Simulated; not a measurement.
# SiBH4SClO: Born-Oppenheimer dynamics

What does SiBH4SClO do in its first 60 fs at constant energy, with the temperature set to 500 K?

Method: PBE/def2-SVP with D3(BJ) with three-body dispersion; program: unnamed code, Gaussian basis.

### Step 1. Structure used throughout

The geometry comes from an earlier relaxation with PBE0-D4/def2-TZVP; it is a stationary point, not always the lowest conformer.

SMILES `[SiH3]OB(S)Cl`, 9 atoms, charge 0, spin multiplicity 1.

Atoms are counted from 1 here; the program's logs count them from 0.

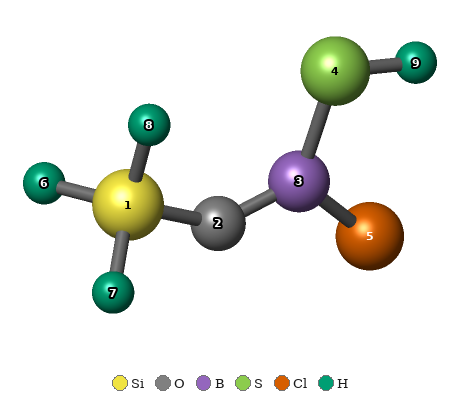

The structure; silicon yellow, oxygen grey, boron purple, sulfur green, chlorine orange, hydrogen teal; atoms are numbered from 1 in the order of the file.

### Step 2. Dynamics

in.yaml

```yaml
crystal:
  periodic: [false, false, false]
  atoms:
    - {symbol: Si, position_ang: [1.119487, 0.250952, 1.194083]}
    - {symbol: O, position_ang: [-0.026256, 0.766130, 0.116188]}
    - {symbol: B, position_ang: [-0.831947, 0.249237, -0.821642]}
    - {symbol: S, position_ang: [-0.852833, -1.531836, -1.161627]}
    - {symbol: Cl, position_ang: [-1.879282, 1.348088, -1.723686]}
    - {symbol: H, position_ang: [2.435889, 0.750157, 0.734990]}
    - {symbol: H, position_ang: [0.775994, 0.827678, 2.513074]}
    - {symbol: H, position_ang: [1.125366, -1.231598, 1.261800]}
    - {symbol: H, position_ang: [-1.777820, -1.475208, -2.130181]}
basis:
  gaussian: {orbitals: def2-SVP}
hamiltonian: {xc: {name: PBE}, dispersion: d3bjatm}
md: {timestep: 2 fs, n_steps: 30, ensemble: nve, temperature: 500, initial_velocities: maxwell_boltzmann, seed: 591}
```

Launch:

```console
$ dft run in.yaml --threads 4 --pin off --events-out ev --progress --plain --max-ram 10444MiB
```

Standard output (excerpt; [...] marks lines left out):

```text
Functional definition: PBE
  name "PBE"
  cite "Perdew, Burke & Ernzerhof, Phys. Rev. Lett. 77, 3865 (1996) doi:10.1103/PhysRevLett.77.3865"
  parent pbe
[...]
1125 factors; their error is unknown
[...]
mean field -33999.00873692 eV, -1249.4405257259 hartree, gradient 3.3e-5 eV, S^2 0.000000; 0 other end points of the search recorded, 0 dependent functions left out
[...]
reference -33999.00877259 eV, -1249.4405270368 hartree; 32, 32 occupied and 70, 70 virtual orbitals, 1125 factors
md step     0: t =     0.00 fs  T =   500.0 K  F+E_penalty+E_count = -33999.24629209 eV  E_kin = 0.452410 eV  conserved = -33998.79388209 eV  (26 SCF iters)
[...]
md step     7: t =    14.00 fs  T =   291.0 K  F+E_penalty+E_count = -33999.04546820 eV  E_kin = 0.263323 eV  conserved = -33998.78214530 eV  (29 SCF iters, 5 dispersion substeps)
[...]
md step    14: t =    28.00 fs  T =   103.7 K  F+E_penalty+E_count = -33998.86202310 eV  E_kin = 0.093856 eV  conserved = -33998.76816756 eV  (28 SCF iters, 5 dispersion substeps)
[...]
md step    21: t =    42.00 fs  T =   290.7 K  F+E_penalty+E_count = -33999.04256442 eV  E_kin = 0.263056 eV  conserved = -33998.77950887 eV  (28 SCF iters, 5 dispersion substeps)
[...]
md step    28: t =    56.00 fs  T =   426.6 K  F+E_penalty+E_count = -33999.17821304 eV  E_kin = 0.386035 eV  conserved = -33998.79217846 eV  (29 SCF iters, 5 dispersion substeps)
[...]
md step    29: t =    58.00 fs  T =   332.1 K  F+E_penalty+E_count = -33999.07635594 eV  E_kin = 0.300490 eV  conserved = -33998.77586554 eV  (27 SCF iters, 5 dispersion substeps)
[...]
md step    30: t =    60.00 fs  T =   287.5 K  F+E_penalty+E_count = -33999.04382013 eV  E_kin = 0.260176 eV  conserved = -33998.78364454 eV  (28 SCF iters, 5 dispersion substeps)
Total energy: -33999.04385612 eV, -1249.4418163326 hartree
Atom 0 at     1.199518     0.396886     1.273786 Å, force    -1.089046     0.430576    -0.110405 eV/Å
Atom 1 at    -0.026897     0.555693     0.111737 Å, force     0.150090     0.275298     0.173732 eV/Å
Atom 2 at    -0.895172     0.188202    -0.871396 Å, force     1.261236    -0.654249     1.187998 eV/Å
Atom 3 at    -0.949629    -1.571663    -1.253042 Å, force     0.574247    -0.613795     0.478160 eV/Å
Atom 4 at    -1.834743     1.363097    -1.702192 Å, force    -0.785682     0.972173    -0.604044 eV/Å
Atom 5 at     2.256470     1.363343     0.880752 Å, force     0.294542    -0.055573    -0.046823 eV/Å
Atom 6 at     0.679450     0.699828     2.642297 Å, force    -0.207590     0.434754     0.013713 eV/Å
Atom 7 at     1.565153    -0.999728     1.484347 Å, force     0.545043    -0.808829    -0.364101 eV/Å
Atom 8 at    -1.970975    -1.524979    -2.092579 Å, force    -0.742839     0.019647    -0.728230 eV/Å
Dipole moment:     0.123610    -0.041199     0.069918 e Å
```

Run time: 31 s. Hardware: 4 threads of Arm Neoverse V1, shared host.

### Step 3. The trajectory

Every 2 steps, with energies from the start:

| time (fs) | T (K) | potential (meV) | conserved (meV) | Si1–H8 (Å) |
| --- | --- | --- | --- | --- |
| 0.0 | 500 | 0.0 | 0.00 | 1.484 |
| 4.0 | 336 | 167.1 | 18.25 | 1.577 |
| 8.0 | 268 | 216.5 | 6.97 | 1.544 |
| 12.0 | 225 | 263.2 | 14.77 | 1.440 |
| 16.0 | 357 | 136.1 | 7.18 | 1.495 |
| 20.0 | 317 | 175.9 | 10.52 | 1.586 |
| 24.0 | 287 | 195.2 | 2.23 | 1.525 |
| 28.0 | 104 | 384.3 | 25.71 | 1.434 |
| 32.0 | 276 | 204.0 | 1.64 | 1.522 |
| 36.0 | 318 | 176.1 | 11.67 | 1.594 |
| 40.0 | 367 | 127.6 | 7.70 | 1.511 |
| 44.0 | 246 | 242.9 | 12.89 | 1.439 |
| 48.0 | 267 | 220.1 | 9.44 | 1.533 |
| 52.0 | 316 | 183.5 | 16.71 | 1.576 |
| 56.0 | 427 | 68.1 | 1.70 | 1.486 |
| 60.0 | 288 | 202.5 | 10.24 | 1.459 |

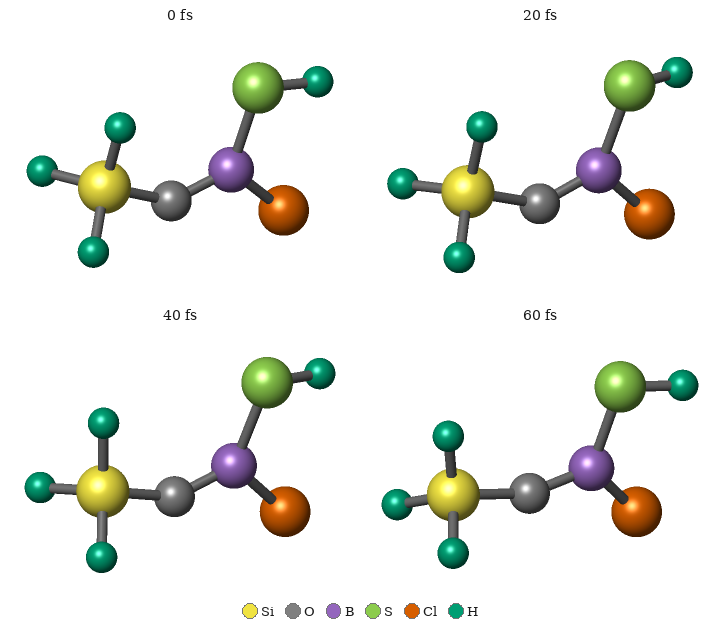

Four frames; sticks are those of the first frame.

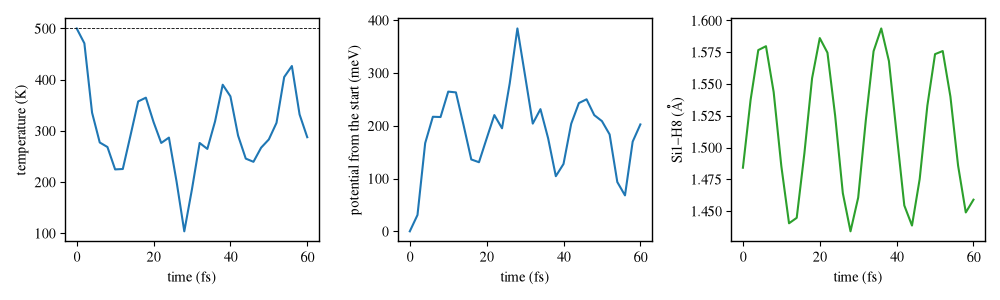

Temperature (the set value dashed), potential energy and the bond that swings most.

Positions (Å) and forces (eV/Å) at 60.0 fs:

```xyz
9

Si    1.200    0.397    1.274   -1.089    0.431   -0.110
O    -0.027    0.556    0.112    0.150    0.275    0.174
B    -0.895    0.188   -0.871    1.261   -0.654    1.188
S    -0.950   -1.572   -1.253    0.574   -0.614    0.478
Cl   -1.835    1.363   -1.702   -0.786    0.972   -0.604
H     2.256    1.363    0.881    0.295   -0.056   -0.047
H     0.679    0.700    2.642   -0.208    0.435    0.014
H     1.565   -1.000    1.484    0.545   -0.809   -0.364
H    -1.971   -1.525   -2.093   -0.743    0.020   -0.728
```

### Step 4. Outcome

```
                              quantity                          value
                                length             30 steps of 2.0 fs
     temperature, first and last frame                     500, 288 K
              temperature, second half  mean 306 K, from 186 to 427 K
                swing of the potential                        384 meV
largest change of the conserved energy                      25.71 meV
                       range of Si1–H8               1.434 to 1.594 Å
```

**Reading.** The temperature starts at 500 K and ranges from 104 to 500 K; in so small a system it swings widely. The conserved energy moves by 25.71 meV, 6.7 % of the potential's swing. Si1–H8 swings most, by 0.16 Å; no bond breaks. A run of 60 fs gives no averages.
